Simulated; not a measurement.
# The crystal structure of CaPt₅

CaPt₅, hexagonal, space group P6/mmm (No. 191); a = 5.314 Å and c = 4.374 Å. The picture shows the structure after relaxing cell and atoms with PBEsol.

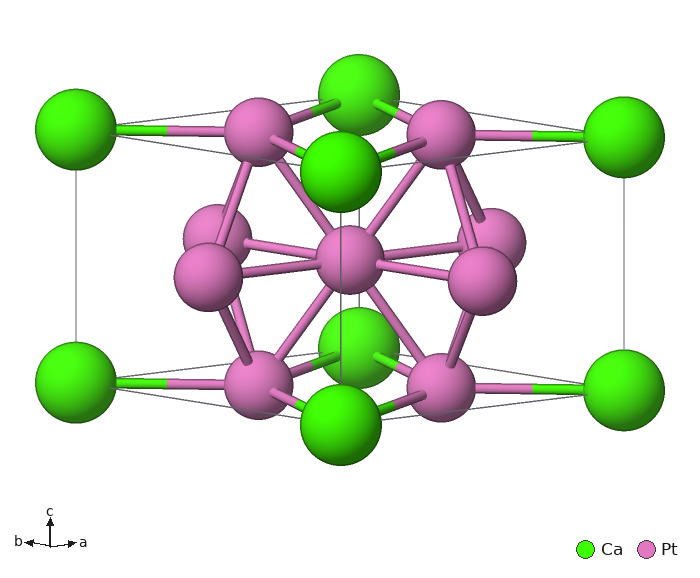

The frame is the conventional cell.

Around each Ca lie six Pt, 3.07 Å away. Of the 5 Pt atoms in the cell, 2 have six Pt and three Ca neighbours, six at 2.67 Å and three at 3.07 Å. The other 3 have eight Pt neighbours, 2.66–2.67 Å away.

The conventional cell holds 1 formula unit in 107.0 Å³, which makes a density of 15.76 g/cm³. The run says nothing on whether this crystal structure is the stable one.

Run time: 79 s on 1 thread of Arm Neoverse V2, shared host (cell relaxation, PBEsol, CaPt5, 6 atoms, k-mesh 8×8×9, cutoff 420 eV).
